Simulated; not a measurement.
# LaZnGa (P6_3/mmc): melt, quench and glass, part 3 of 4

Aim: pack the atoms of LaZnGa (P6_3/mmc) at random at 1.15 times the crystal's volume, melt them at 2400 K, quench, and relax to a glass.

DFT PBEsol, scalar-relativistic, plane waves, PAW. Earlier steps stand in the parts before.

## 11. The trajectory

The trajectory, every 18 steps (energies from step 0); msd is the mean square displacement from the start, the centre of mass held:

```csv
time (fs),T (K),potential energy change (meV/atom),pressure (GPa),msd Zn (Å²),msd Ga (Å²),msd La (Å²)
0.0,2311,0.0,2.2,0.000,0.000,0.000
54.0,2028,5.5,2.1,0.163,0.145,0.067
108.0,1961,-41.1,1.5,0.242,0.217,0.144
162.0,1535,-48.1,1.0,0.304,0.266,0.210
216.0,2016,-54.3,0.8,0.331,0.422,0.357
270.0,1958,-54.5,0.6,0.361,0.416,0.451
324.0,1753,-93.6,-0.1,0.559,0.421,0.457
378.0,1400,-104.9,-0.5,0.698,0.440,0.469
432.0,1312,-131.8,-1.3,0.635,0.497,0.516
486.0,1172,-135.9,-1.0,0.640,0.620,0.568
540.0,881,-141.2,-1.6,0.697,0.644,0.520
594.0,712,-176.0,-2.4,0.745,0.604,0.531
648.0,581,-189.6,-2.3,0.712,0.618,0.595
702.0,394,-216.2,-2.9,0.690,0.626,0.665
720.0,377,-216.3,-2.9,0.675,0.615,0.656
```

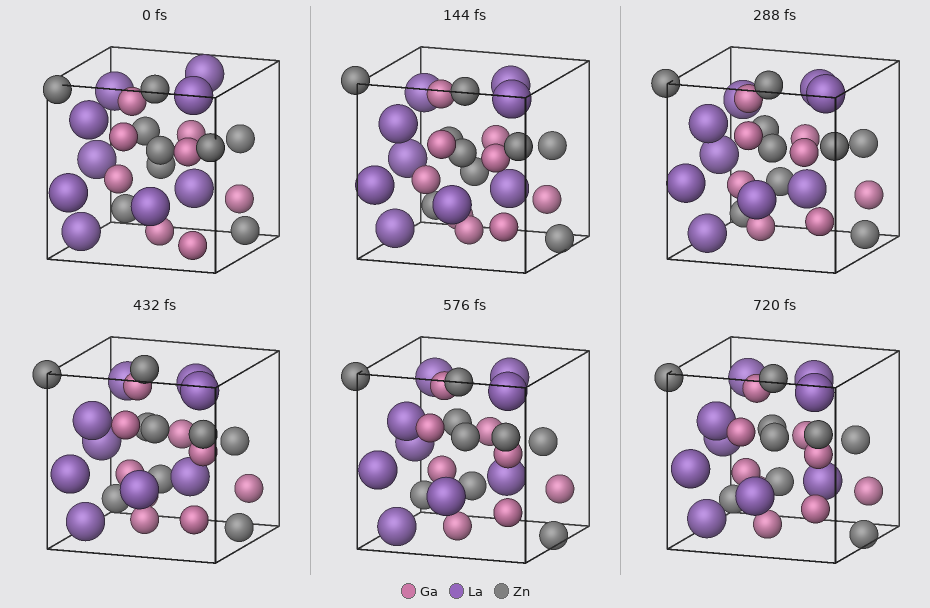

The system at six times, viewed slightly off an axis. Each atom of the cell is drawn once. Atoms are followed across the cell's faces.

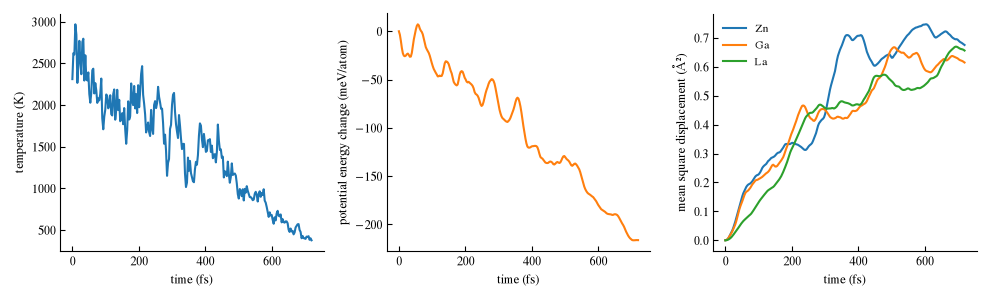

Time series of the run, each on its own scale.

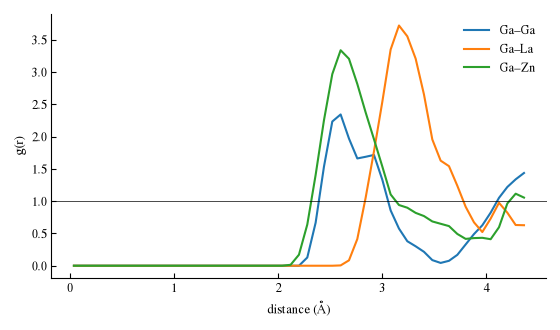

Pair distribution functions over the second half of the run, in bins of 0.08 Å, lightly smoothed, out to 4.4 Å.

First peaks of g(r) (not always the tallest), and, where a minimum follows, the mean number of second-named atoms round a first-named one up to the next minimum:

```csv
pair,peak (Å),height,minimum (Å),neighbours
Ga–Ga,2.60,2.3,3.56,1.6
Ga–La,3.16,3.7,3.96,4.3
Ga–Zn,2.60,3.3,3.80,3.2
```

## 12. Frames from the trajectory

Extended XYZ, with forces in eV/Å:

```xyz
27
Lattice="8.866 0.000 0.000 0.000 8.866 0.000 0.000 0.000 8.866" Properties=species:S:1:pos:R:3:forces:R:3 pbc="T T T" time_fs=180.0 T=2050 dE=-1.3584
Ga    3.327    3.458    0.664    0.681    0.993   -0.214
Ga    6.911    6.868    1.917   -0.763    1.009   -1.086
Ga    0.601    6.987    1.918   -0.042    0.020   -1.050
Ga    1.711    4.599    4.911   -0.494   -1.076   -2.764
Ga    5.237    3.002    7.717   -0.408    0.822   -0.222
Ga    5.291    2.315    3.163   -0.677   -0.299   -0.541
Ga    6.507    6.399    5.212   -0.634   -0.638   -1.381
Ga    7.736    3.800    5.813    0.787    0.489    1.059
Ga    0.073    1.917    0.215   -1.119   -0.070   -0.338
La    2.774    0.311    3.660    0.363   -1.357    0.961
La    3.315    5.714    2.846    1.441    0.086   -0.552
La    5.489    0.635    6.019    0.353   -0.144   -0.367
La    8.002    0.324    3.518   -0.223    1.038   -1.176
La    1.817    0.760    6.650   -1.100    0.239    0.679
La    1.306    5.062    7.357   -0.876    0.740    3.593
La    7.453    4.323    2.661    1.772   -0.948   -0.700
La    4.921    6.589    7.678    0.165   -0.644    0.521
La    5.226    0.507    0.792   -0.306    0.216    0.063
Zn    7.879   -0.543    8.620    0.271    0.282    0.377
Zn    6.975    4.667    8.395    1.020   -0.420   -0.078
Zn    0.454    6.888    4.330    0.612   -1.029    1.377
Zn    7.840    7.971    6.207    1.623    0.457    0.879
Zn    5.686    4.062    4.668   -1.266    0.603    1.543
Zn    2.558    8.109    0.365   -0.521   -0.462    0.080
Zn    1.617    3.124    2.950   -0.211    0.680    0.524
Zn    3.611    2.769    5.227   -0.481    0.654    0.042
Zn    2.094    1.552    1.360    0.033   -1.241   -1.228
27
Lattice="8.866 0.000 0.000 0.000 8.866 0.000 0.000 0.000 8.866" Properties=species:S:1:pos:R:3:forces:R:3 pbc="T T T" time_fs=360.0 T=1135 dE=-1.8831
Ga    3.951    2.923    0.486   -1.537    1.214    0.346
Ga    6.690    7.014    1.611   -0.771   -1.014    0.751
Ga    0.344    7.461    1.709    0.202   -0.225    0.578
Ga    0.968    4.354    4.696   -0.065   -0.211   -1.771
Ga    5.647    2.986    7.502   -0.134    1.147    0.438
Ga    5.000    2.463    2.970   -0.465   -0.094    0.980
Ga    6.177    6.366    4.867   -0.015    1.623   -0.063
Ga    7.701    3.612    6.327    0.443    0.572   -0.100
Ga   -0.425    1.251    0.535    0.492    0.631    0.265
La    2.550    0.368    4.077    0.229   -0.325   -0.888
La    3.274    5.097    2.792    0.041    0.667    0.095
La    5.321    0.739    5.749   -0.362    0.295   -0.660
La    7.619    0.572    3.468   -0.095   -0.318   -0.159
La    1.304    1.121    6.696   -0.339   -0.422    0.434
La    1.497    4.860    7.287    0.120    0.648    1.927
La    7.434    4.137    3.069    0.808    0.430   -0.902
La    5.148    6.589    7.803    0.059   -1.027   -0.334
La    5.546    0.693    0.635   -0.819   -0.974    0.397
Zn    7.664   -0.897    8.392    0.604   -0.219   -0.645
Zn    7.890    4.637    9.032   -0.507    0.119   -0.615
Zn    0.416    6.902    4.261    0.185   -0.469   -0.013
Zn    7.980    8.153    6.022   -0.387   -0.650    0.092
Zn    5.478    4.191    5.187   -1.021   -1.104    0.593
Zn    2.145    7.799    0.168    1.042   -1.486   -1.078
Zn    1.377    2.811    1.952   -0.769    1.788    0.983
Zn    2.916    3.163    5.375    1.929   -0.572   -0.399
Zn    1.983    1.015    0.860    1.129   -0.027   -0.253
27
Lattice="8.866 0.000 0.000 0.000 8.866 0.000 0.000 0.000 8.866" Properties=species:S:1:pos:R:3:forces:R:3 pbc="T T T" time_fs=540.0 T=881 dE=-3.8112
Ga    4.035    3.215    0.249   -1.530    0.875    0.627
Ga    6.382    6.767    1.855   -0.501    0.258   -0.333
Ga    0.472    7.275    1.714    0.172    0.075   -0.095
Ga    0.918    3.839    4.581    1.189    0.219    0.344
Ga    5.991    3.385    7.713    0.093    0.301   -0.383
Ga    4.604    2.628    3.050    0.808   -0.269   -0.042
Ga    5.957    6.691    4.666    0.331    0.561   -0.769
Ga    7.830    3.405    6.171    0.187    0.068   -0.875
Ga   -0.209    1.382    0.893    0.040   -0.253   -0.151
La    2.525    0.577    3.878   -0.548   -1.045    1.251
La    3.187    5.445    2.872    0.989    0.770    0.053
La    5.458    1.065    5.638    0.522    0.237    0.528
La    7.433    0.411    3.503   -0.198   -0.001   -0.057
La    1.221    1.088    7.009   -0.212    0.449   -0.276
La    1.569    5.122    7.371    1.280    0.085   -0.398
La    7.658    4.093    2.561   -0.976   -0.098    0.211
La    5.401    6.584    7.531    0.350   -1.269    0.301
La    5.344    0.726    0.333   -0.545   -0.617    1.379
Zn    7.710   -0.751    8.376    0.766    0.086    0.120
Zn    8.022    4.751    8.515   -1.310    0.215    0.062
Zn    0.767    6.537    4.108   -0.201   -0.305    0.180
Zn    8.366    7.611    5.907   -0.707    0.163    0.402
Zn    5.350    4.396    5.211    0.296   -0.430    0.045
Zn    2.434    7.932    0.014    0.351   -1.229   -0.513
Zn    1.783    3.315    1.937   -0.668   -1.045   -0.637
Zn    3.174    2.900    5.286   -0.094    0.918    0.258
Zn    2.220    0.896    1.276    0.116    1.280   -1.233
27
Lattice="8.866 0.000 0.000 0.000 8.866 0.000 0.000 0.000 8.866" Properties=species:S:1:pos:R:3:forces:R:3 pbc="T T T" time_fs=720.0 T=377 dE=-5.8403
Ga    3.777    3.247    0.322   -0.161    0.351    0.181
Ga    6.159    6.674    1.869    0.591    0.244   -0.065
Ga    0.233    7.239    1.565   -0.143    0.124    0.477
Ga    1.117    4.308    4.339    0.513   -0.333   -0.076
Ga    5.900    3.481    7.661    0.103   -0.686    0.309
Ga    4.685    2.457    3.066   -0.267    0.070    0.060
Ga    5.901    6.727    4.572    0.209    0.227   -0.092
Ga    7.879    3.391    5.856    0.035   -0.450    0.044
Ga   -0.233    1.168    1.048    0.361   -0.031   -0.147
La    2.494    0.418    4.243   -0.269   -0.251   -0.700
La    3.426    6.023    2.671   -0.638   -0.838   -0.213
La    5.471    1.188    5.735    0.288    0.193    0.549
La    7.378    0.551    3.668   -0.182   -0.858    0.144
La    1.158    1.219    7.025   -0.223    0.328   -0.466
La    1.592    4.872    7.297    0.180    0.668    0.132
La    7.396    3.951    2.562   -0.455   -0.221   -0.049
La    5.517    6.385    7.597   -1.049    0.620    0.052
La    5.106    0.545    0.671    0.497    0.130    0.003
Zn    7.658   -0.488    8.258    0.119    0.195    0.442
Zn    7.652    5.015    8.647    0.838   -0.118   -0.183
Zn    0.370    6.607    4.138    0.142    0.373   -0.317
Zn    7.966    7.510    6.075    0.084    0.191   -0.400
Zn    5.580    4.295    5.187   -0.240    0.179   -0.358
Zn    2.199    7.730   -0.169    0.242   -0.319   -0.047
Zn    1.648    3.070    2.007   -0.099    0.446    0.305
Zn    3.230    3.284    5.031   -0.083   -0.184    0.146
Zn    2.357    0.909    1.102   -0.394   -0.050    0.268
```

(Part 3 of 4 ends here.)

Timing: 5 timed runs behind this (inputs of 6 to 27 atoms; 2 unconverged or failed) lasted 18 s to 11 min of wall time each (median 2.4 min), on 8 threads of Arm Neoverse V1. For example: PBEsol cell relaxation (6 atoms), 18 s; PBEsol dynamics run (2 runs, 27 atoms), 10 to 11 min each. Launch command: `dft run input.yaml --threads 8 --pin off --max-ram 14336MiB --backend cpu --events-out ev --progress --plain --runs-dir out`. The times give a sense of scale, and aren't a controlled comparison. The hosts were shared, and the program was a development build.
